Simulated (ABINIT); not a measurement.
# A GW chain in ABINIT: BaS (Fm-3m), part 2 of 2

Wanted: ground state, empty states, screening and self-energy for BaS (Fm-3m).

ABINIT 10.8.3; LDA and many-body steps on it, plane waves. Known limits of the many-body steps: not at the basis limit; no spin-orbit coupling.

So far. Step 2 (Ground state): The gap is indirect, with the least direct gap 0.13 eV higher. Step 3 (Bands along the symmetry lines): The gap is 1.948 eV, as in the run before at this level.

### Step 4. Empty states on the mesh, 4×4×4 mesh, 38 bands

Level of this step: DFT, LDA, plane waves, norm-conserving pseudopotentials (ABINIT).

The sums over transitions need many empty states on a uniform mesh; this step solves for them.

run.abi reads:

```
acell 3*1.0 Angstrom
rprim 
  0.000000000000 3.193750000000 3.193750000000
  3.193750000000 0.000000000000 3.193750000000
  3.193750000000 3.193750000000 0.000000000000
ntypat 2
znucl 56 16
natom 2
typat 1 2
xred 
  0.000000000000 0.000000000000 0.000000000000
  0.500000000000 0.500000000000 0.500000000000
pp_dirpath "pseudos"
pseudos "Ba.upf, S.upf"
ecut 21
ngkpt 4 4 4
nshiftk 1
shiftk 0 0 0
kptopt 1
chksymbreak 0
iscf -2
irdden 1
istwfk *1
nband 38
nbdbuf 4
tolwfr 1e-09
nstep 60
prtvol 0
indata_prefix "in"
outdata_prefix "out"
tmpdata_prefix "tmp"
```

Started as:

```sh
$ OMP_NUM_THREADS=1 mpirun -n 4 abinit run.abi > log
```

Numbers of over 12 decimals in the logs are rounded to 6 here.

The program printed:

```text
.Version 10.8.3 of ABINIT. v10.8.2 released Aug 2026.

 Symmetries : space group Fm -3 m (#225); Bravais cF (face-center cubic)
[... echo of the input left out ...]
== DATASET  1 ==================================================================
-   mpi_nproc: 4, omp_nthreads: 1 (-1 if OMP is not activated)

--- !DatasetInfo
iteration_state: {dtset: 1, }
dimensions: {natom: 2, nkpt: 8, mband: 38, nsppol: 1, nspinor: 1, nspden: 1, mpw: 2085, }
cutoff_energies: {ecut:  21.0, pawecutdg:  -1.0, }
electrons: {nelect:   1.60000000E+01, charge:   0.00000000E+00, occopt:   1.00000000E+00, tsmear:   1.00000000E-02, }

 Real(R)+Recip(G) space primitive vectors, cartesian coordinates (Bohr,Bohr^-1):
 R(1)=  0.0000000  6.0353128  6.0353128  G(1)= -0.0828457  0.0828457  0.0828457
 R(2)=  6.0353128  0.0000000  6.0353128  G(2)=  0.0828457 -0.0828457  0.0828457
 R(3)=  6.0353128  6.0353128  0.0000000  G(3)=  0.0828457  0.0828457 -0.0828457
 Unit cell volume ucvol=  4.3967255E+02 bohr^3
 Angles (23,13,12)=  6.00000000E+01  6.00000000E+01  6.00000000E+01 degrees

 getcut: wavevector=  0.0000  0.0000  0.0000  ngfft=  36  36  36
         ecut(hartree)=     21.000   => boxcut(ratio)=   2.04462

--- Pseudopotential description ------------------------------------------------
- Ba Generated using ONCVPSP code by D. R. Hamann
- 56.00000  10.00000  180309                  znucl, zion, pspdat
12 -1012 2 -1 1912                            pspcod,pspxc,lmax,lloc,mmax
     nproj     2     2     2
  pspatm : epsatm=   25.95172157
         --- l  ekb(1:nproj) -->
             0    6.668455    0.685657
             1    5.046948    0.410312
             2    2.551809    0.419281
 pspatm: atomic psp has been read  and splines computed

- S Generated using ONCVPSP code by D. R. Hamann
- 16.00000   6.00000  180309                  znucl, zion, pspdat
12 -1012 2 -1 1132                            pspcod,pspxc,lmax,lloc,mmax
     nproj     2     2     2
  pspatm : epsatm=    8.64647033
         --- l  ekb(1:nproj) -->
[...]
pspatm: atomic psp has been read  and splines computed

--------------------------------------------------------------------------------

================================================================================
 prteigrs : about to open file out_EIG
 Non-SCF case, kpt    1 (  0.00000  0.00000  0.00000), residuals and eigenvalues=
  8.85E-10  9.64E-11  2.13E-10  3.42E-10  4.68E-10  1.53E-10  2.71E-10  5.51E-10
  3.27E-10  7.54E-11  1.85E-10  2.69E-10  2.64E-10  7.39E-10  6.39E-10  1.28E-10
  2.68E-10  8.61E-10  4.14E-10  7.37E-10  7.84E-10  3.21E-10  3.55E-10  2.08E-10
[...]
8.72E-10  6.48E-10  1.07E-08  1.46E-05  4.61E-08  2.32E-06
 -8.3003E-01 -2.7821E-01 -2.7821E-01 -2.7821E-01 -2.5031E-01  1.2849E-01
  1.2849E-01  1.2849E-01  2.5058E-01  2.6618E-01  2.6618E-01  2.6618E-01
[...]
9.3166E-01  9.3166E-01  1.0423E+00  1.0423E+00  1.0423E+00  1.1471E+00
  1.1772E+00  1.1772E+00
 prteigrs : prtvol=0 or 1, do not print more k-points.

--- !ResultsGS
iteration_state: {dtset: 1, }
comment   : Summary of ground state results
lattice_vectors:
- [  0.0000000,   6.0353128,   6.0353128, ]
- [  6.0353128,   0.0000000,   6.0353128, ]
- [  6.0353128,   6.0353128,   0.0000000, ]
lattice_lengths: [   8.53522,    8.53522,    8.53522, ]
lattice_angles: [ 60.000,  60.000,  60.000, ] # degrees, (23, 13, 12)
lattice_volume:   4.3967255E+02
convergence: {deltae:  0.000E+00, res2:  0.000E+00, residm:  9.947E-10, diffor:  0.000E+00, }
etotal    :  -3.93841144E+01
entropy   :   0.00000000E+00
fermie    :   1.28490472E-01
cartesian_stress_tensor: null
pressure_GPa: null
xred      :
- [  0.0000E+00,   0.0000E+00,   0.0000E+00, Ba]
- [  5.0000E-01,   5.0000E-01,   5.0000E-01,  S]
cartesian_forces: null
force_length_stats: {min: null, max: null, mean: null, }

 Integrated electronic density in atomic spheres:
 ------------------------------------------------
 Atom  Sphere_radius  Integrated_density
[...]
================================================================================

 ----iterations are completed or convergence reached----

 Mean square residual over all n,k,spin=   44.898E-11; max=  99.471E-11
 reduced coordinates (array xred) for    2 atoms
       0.000000000000      0.000000000000      0.000000000000
       0.500000000000      0.500000000000      0.500000000000

 cartesian coordinates (angstrom) at end:
    1      0.000000     0.000000     0.000000
    2      3.193750     3.193750     3.193750
 length scales=  1.889726125908  1.889726125908  1.889726125908 bohr
              =  1.000000000000  1.000000000000  1.000000000000 angstroms
 prteigrs : about to open file out_EIG
 Eigenvalues (hartree) for nkpt=   8  k points:
 kpt#   1, nband= 38, wtk=  0.01563, kpt=  0.0000  0.0000  0.0000 (reduced coord)
[...]
0.67085    0.67085    0.73392    0.73392    0.73392    0.80778    0.80778    0.84745
   0.84745    0.84745    0.86338    0.86338    0.86338    0.92592    0.93166    0.93166
   1.04231    1.04231    1.04231    1.14706    1.17717    1.17717
 prteigrs : prtvol=0 or 1, do not print more k-points.

== END DATASET(S) ==============================================================
================================================================================

 -outvars: echo values of variables after computation  --------
            nband          38
             nkpt           8
          spgroup         225
 [... the other variables as echoed above ...]

 Calculation completed.
```

Wall time 12 s (4 MPI ranks of Arm Neoverse N1, shared host); peak memory 0.24 GiB.

This step gave:

| Property | Result |
| --- | --- |
| gap | 1.948 eV |
| k of the valence top | 0, 0, 0 |
| k of the conduction bottom | 0.5, 0.5, 0 |
| least direct gap | 2.079 eV |
| k points computed | 8 |
| lowest point of the top converged band, above the valence top | 24.87 eV |

On this mesh the gap is 1.948 eV.

### Step 5. Screening, 4×4×4 mesh, 34 bands, screening to 87.1 eV

The RPA dielectric matrix is built and inverted for each q.

This step: RPA screening on LDA, plane waves, norm-conserving pseudopotentials.

Changes to run.abi since step 4:

```diff
@@ -20,10 +20,11 @@
 chksymbreak 0
-iscf -2
-irdden 1
 istwfk *1
-nband 38
-nbdbuf 4
-tolwfr 1e-09
-nstep 60
-prtvol 0
+occopt 1
+irdwfk 1
+optdriver 3
+nband 34
+ecuteps 3.2
+inclvkb 2
+awtr 1
+symchi 1
 indata_prefix "in"
```

The program printed:

```text
.Version 10.8.3 of ABINIT. v10.8.2 released Aug 2026.

 Symmetries : space group Fm -3 m (#225); Bravais cF (face-center cubic)
[... echo of the input left out ...]
== DATASET  1 ==================================================================
-   mpi_nproc: 4, omp_nthreads: 1 (-1 if OMP is not activated)

--- !DatasetInfo
iteration_state: {dtset: 1, }
dimensions: {natom: 2, nkpt: 8, mband: 34, nsppol: 1, nspinor: 1, nspden: 1, mpw: 2085, }
cutoff_energies: {ecut:  21.0, pawecutdg:  -1.0, }
electrons: {nelect:   1.60000000E+01, charge:   0.00000000E+00, occopt:   1.00000000E+00, tsmear:   1.00000000E-02, }

 SCREENING: Calculation of the susceptibility and dielectric matrices

 Based on a program developped by R.W. Godby, V. Olevano, G. Onida, and L. Reining.
 Incorporated in ABINIT by V. Olevano, G.-M. Rignanese, and M. Torrent.
.Using double precision arithmetic ; gwpc =  8

[... cell and pseudopotentials left out ...]
--------------------------------------------------------------------------------

 ==== K-mesh for the wavefunctions ====
 Number of points in the irreducible wedge :     8
[... list of points left out ...]
 Together with 48 symmetry operations and time-reversal symmetry
 yields    64 points in the full Brillouin Zone.

 ==== Q-mesh for the screening function ====
 Number of points in the irreducible wedge :     8
[... list of points left out ...]
 Together with 48 symmetry operations and time-reversal symmetry
 yields    64 points in the full Brillouin Zone.

 setmesh: FFT mesh size selected  =    24x   24x   24
          total number of points  =        13824

 vcoul_init : cutoff-mode = AUXILIARY_FUNCTION
 q-points for optical limit:   1
     1)      0.000010    0.000020    0.000030

- screening: taking advantage of time-reversal symmetry
- Maximum band index for partially occupied states nbvw = 8
- Remaining bands to be divided among processors   nbcw = 26
- Number of bands treated by each node ~6

 Number of electrons calculated from density =   16.0000; Expected =   16.0000
 average of density, n =  0.036391
 r_s =    1.8720
 omega_plasma =   18.4014 [eV]

 calculating chi0 at frequencies [eV] :
  1    0.000000E+00    0.000000E+00
  2    0.000000E+00    1.840140E+01

--------------------------------------------------------------------------------
  q-point number  1        q = ( 0.000000, 0.000000, 0.000000) [r.l.u.]
--------------------------------------------------------------------------------
[... chi0 elements left out ...]
 For q-point:  0.000010 0.000020 0.000030
  dielectric constant =   5.1231
  dielectric constant without local fields =   6.0170

  Average fulfillment of the sum rule on Im[epsilon] for q-point    1 :     52.73  [%]
[... wings left out ...]
  q-point number  2        q = ( 0.250000, 0.000000, 0.000000) [r.l.u.]
--------------------------------------------------------------------------------
[... chi0 elements left out ...]
  Average fulfillment of the sum rule on Im[epsilon] for q-point    2 :     80.69  [%]

 [... 6 further q-points ...]
```

Wall time 12 s (4 MPI ranks); peak memory 0.4 GiB.

Numbers from this step:

```yaml
eps_infinity_with_local_fields_on_this_mesh_along_the_program_s_q_direction: 5.123
the_same_without_local_fields: 6.017
plasma_frequency: 18.40 eV
plane_waves_in_the_screening_matrix: 113
```

Local fields lower ε∞ by 15 %.

### Step 6. Self-energy, 4×4×4 mesh, 34 bands, screening to 87.1 eV

The self-energy is evaluated for the states that the input lists, and the levels follow from it, in one-shot runs by the linearised quasiparticle equation.

This step: G0W0 on LDA, plane waves, norm-conserving pseudopotentials.

Changes to run.abi since step 5:

```diff
@@ -23,8 +23,17 @@
 irdwfk 1
-optdriver 3
+optdriver 4
 nband 34
+gwcalctyp 0
+ecutsigx 21
+symsigma 1
+nkptgw 2
+kptgw 
+  0.0000000000 0.0000000000 0.0000000000
+  0.5000000000 0.5000000000 0.0000000000
+bdgw 
+  6 12
+  7 10
 ecuteps 3.2
-inclvkb 2
-awtr 1
-symchi 1
+irdscr 1
+ppmodel 1
 indata_prefix "in"
```

The program printed:

```text
.Version 10.8.3 of ABINIT. v10.8.2 released Aug 2026.

 Symmetries : space group Fm -3 m (#225); Bravais cF (face-center cubic)
[... echo of the input left out ...]
== DATASET  1 ==================================================================
-   mpi_nproc: 4, omp_nthreads: 1 (-1 if OMP is not activated)

--- !DatasetInfo
iteration_state: {dtset: 1, }
dimensions: {natom: 2, nkpt: 8, mband: 34, nsppol: 1, nspinor: 1, nspden: 1, mpw: 2085, }
cutoff_energies: {ecut:  21.0, pawecutdg:  -1.0, }
electrons: {nelect:   1.60000000E+01, charge:   0.00000000E+00, occopt:   1.00000000E+00, tsmear:   1.00000000E-02, }

 SIGMA: Calculation of the GW corrections

 Based on a program developped by R.W. Godby, V. Olevano, G. Onida, and L. Reining.
 Incorporated in ABINIT by V. Olevano, G.-M. Rignanese, and M. Torrent.
.Using double precision arithmetic ; gwpc =  8

[... cell and pseudopotentials left out ...]
--------------------------------------------------------------------------------

 ==== K-mesh for the wavefunctions ====
 Number of points in the irreducible wedge :     8
[... list of points left out ...]
 Together with 48 symmetry operations and time-reversal symmetry
 yields    64 points in the full Brillouin Zone.

 ==== Q-mesh for screening function ====
 Number of points in the irreducible wedge :     8
[... list of points left out ...]
 Together with 48 symmetry operations and time-reversal symmetry
 yields    64 points in the full Brillouin Zone.

 vcoul_init : cutoff-mode = AUXILIARY_FUNCTION
 q-points for optical limit:   1
     1)      0.000010    0.000020    0.000030
 setmesh: FFT mesh size selected  =    36x   36x   36
          total number of points  =        46656

 Number of electrons calculated from density =   16.0000; Expected =   16.0000
 average of density, n =  0.036391
 r_s =    1.8720
 omega_plasma =   18.4014 [eV]

 === KS Band Gaps ===
  >>>> For spin  1
   Minimum direct gap =   2.0788 [eV], located at k-point      :   0.5000  0.5000  0.0000
   Fundamental gap    =   1.9480 [eV], Top of valence bands at :   0.0000  0.0000  0.0000
                                       Bottom of conduction at :   0.5000  0.5000  0.0000
 SIGMA fundamental parameters:
 PLASMON POLE MODEL  1
 number of plane-waves for SigmaX                 2085
 number of plane-waves for SigmaC and W            113
 number of plane-waves for wavefunctions          2085
 number of bands                                    34
 number of independent spin polarizations            1
 number of spinorial components                      1
 number of k-points in IBZ                           8
 number of q-points in IBZ                           8
 number of symmetry operations                      48
 number of k-points in BZ                           64
 number of q-points in BZ                           64
 number of frequencies for dSigma/dE                 9
 frequency step for dSigma/dE [eV]                0.25
 number of omega for Sigma on real axis              0
 max omega for Sigma on real axis  [eV]           0.00
 zcut for avoiding poles [eV]                     0.10

 EPSILON^-1 parameters (SCR file):
 dimension of the eps^-1 matrix on file            113
 dimension of the eps^-1 matrix used               113
 number of plane-waves for wavefunctions          2085
 number of bands                                    34
 number of q-points in IBZ                           8
 number of frequencies                               2
 number of real frequencies                          1
 number of imag frequencies                          1

 matrix elements of self-energy operator (all in [eV])

 Perturbative Calculation

--- !SelfEnergy_ee
iteration_state: {dtset: 1, }
kpoint     : [   0.000,    0.000,    0.000, ]
spin       : 1
KS_gap     :    3.322
QP_gap     :    4.690
Delta_QP_KS:    1.368
data: !SigmaeeData |
     Band     E0 <VxcDFT>   SigX SigC(E0)      Z dSigC/dE  Sig(E)    E-E0       E
        6   3.496 -12.514 -15.654   2.584   0.770  -0.299 -12.942  -0.428   3.069
        7   3.496 -12.514 -15.654   2.584   0.770  -0.299 -12.942  -0.428   3.069
        8   3.496 -12.514 -15.654   2.584   0.770  -0.299 -12.942  -0.428   3.069
        9   6.819  -8.443  -4.101  -3.201   0.823  -0.214  -7.503   0.940   7.759
       10   7.243  -9.197  -4.489  -3.195   0.825  -0.212  -7.948   1.249   8.492
       11   7.243  -9.197  -4.489  -3.195   0.825  -0.212  -7.948   1.249   8.492
       12   7.243  -9.197  -4.489  -3.195   0.825  -0.212  -7.948   1.249   8.492

--- !SelfEnergy_ee
iteration_state: {dtset: 1, }
kpoint     : [   0.500,    0.500,    0.000, ]
spin       : 1
KS_gap     :    2.079
QP_gap     :    3.509
Delta_QP_KS:    1.430
data: !SigmaeeData |
     Band     E0 <VxcDFT>   SigX SigC(E0)      Z dSigC/dE  Sig(E)    E-E0       E
        7   3.366 -12.450 -15.646   2.617   0.769  -0.300 -12.895  -0.445   2.920
        8   3.366 -12.450 -15.646   2.617   0.769  -0.300 -12.895  -0.445   2.920
        9   5.444  -8.311  -4.177  -2.943   0.827  -0.209  -7.326   0.985   6.429
       10   9.358 -10.044  -4.958  -3.402   0.818  -0.222  -8.666   1.378  10.736

== END DATASET(S) ==============================================================
================================================================================

 -outvars: echo values of variables after computation  --------
           etotal      0.0000000000E+00
            nband          34
             nkpt           8
          spgroup         225
 [... the other variables as echoed above ...]

 Calculation completed.
```

Elapsed: 6.6 s, on 4 MPI ranks; peak memory 0.4 GiB.

This step gave:

```yaml
g0w0_gap_on_the_points_computed: 3.360 eV
starting_gap_on_the_mesh: 1.948 eV
k_of_the_valence_top: 0, 0, 0
k_of_the_conduction_bottom: 0.5, 0.5, 0
z_at_the_valence_top: 0.77
z_at_the_conduction_bottom: 0.827
least_direct_g0w0_gap_on_the_computed_points: 3.509 eV
```

The gap on the mesh goes from 1.95 eV to 3.36 eV, a correction of +1.41 eV.

Limits: finite bands, cutoff and mesh; no spin-orbit coupling. v1 is the top filled band, c1 the lowest empty one. The levels before and after the correction (eV, zero at the valence-band top of each column):

```tsv
	conduction bottom	valence top
Kohn-Sham	1.95	0.00
G0W0	3.36	0.00
```

```tsv
	level	energy (eV)
Kohn-Sham	Γ v3-v1	0.000
Kohn-Sham	Γ c1	3.322
Kohn-Sham	Γ c2-c4	3.747
Kohn-Sham	(0.5 0.5 0) v2-v1	-0.131
Kohn-Sham	(0.5 0.5 0) c1	1.948
Kohn-Sham	(0.5 0.5 0) c2	5.861
G0W0	Γ v3-v1	0.000
G0W0	Γ c1	4.690
G0W0	Γ c2-c4	5.423
G0W0	(0.5 0.5 0) v2-v1	-0.149
G0W0	(0.5 0.5 0) c1	3.360
G0W0	(0.5 0.5 0) c2	7.667
```

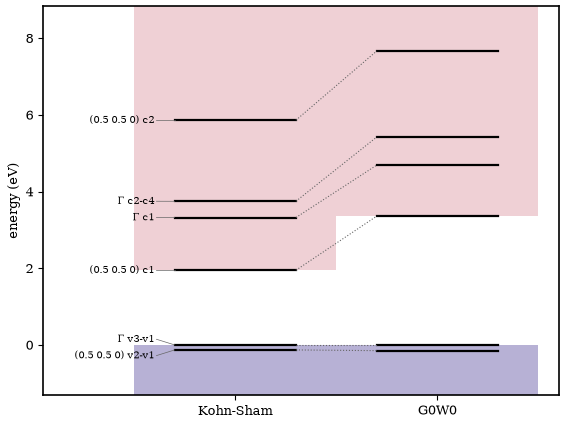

Levels before and after the correction. Shaded: valence and conduction bands.

### Step 7. Where the time went

Times are wall times on 4 MPI ranks of Arm Neoverse N1, shared host, good to a factor of about two.

```tsv
step	time	share	memory (GiB)
ground state	11 s	19 %	0.26
bands along the symmetry lines	18 s	30 %	0.26
empty states on the mesh	12 s	19 %	0.24
screening	12 s	20 %	0.4
self-energy	6.6 s	11 %	0.4
```

### Step 8. Summary of results

- LDA gap: 1.95 eV, indirect
- G0W0 gap on the mesh: 3.36 eV
- GW settings: 4×4×4 mesh, 34 bands, screening to 87.1 eV, Godby-Needs plasmon pole
- known limits: not at the basis limit; no spin-orbit coupling

**Reading.** G0W0 moves the gap on the mesh from 1.95 eV to 3.36 eV (+1.41 eV), with Z of 0.77 and 0.83 at the edges. Local fields lower the RPA ε∞ on this mesh from 6.02 to 5.12. Only 2 of the mesh's irreducible points were corrected, so a valley elsewhere could overtake. Bands and cutoff are finite, so the gap is not at the basis limit. The miss can reach some tenths of an eV and take either sign; the mesh is an error of its own. In the G0W0 run levels were corrected at 2 k points alone, so a gap called «on the mesh» is the least over those, and an edge elsewhere would be missed. The many-body steps are scalar-relativistic: spin-orbit coupling is not in them.

[Paths, hosts, dates, memory and timing lines, banners, echoed tables and standing remarks are left out of the program output.]

[Logs are printed without paths, hosts, clocks, repeated set-up lines and the standing remarks that a program may print on its own settings, such as how far it seeks lower states.]

[Runs of the session that timed out or met a known fault of the program may be left out.]

[Hosts, paths, dates, database ids (printed as entryN), source tags and the programs' standing remarks are cut or masked in the printed files.]

[G0W0 gaps are taken among the corrected bands and points alone; a level outside them can change the order at an edge.]

[Where the unnamed code stands beside ABINIT at settings called matched, ABINIT's density can come from a denser mesh and the files from another edition; pairs whose starting gaps differed by over 0.03 eV were left out, so agreement reads better than it is.]
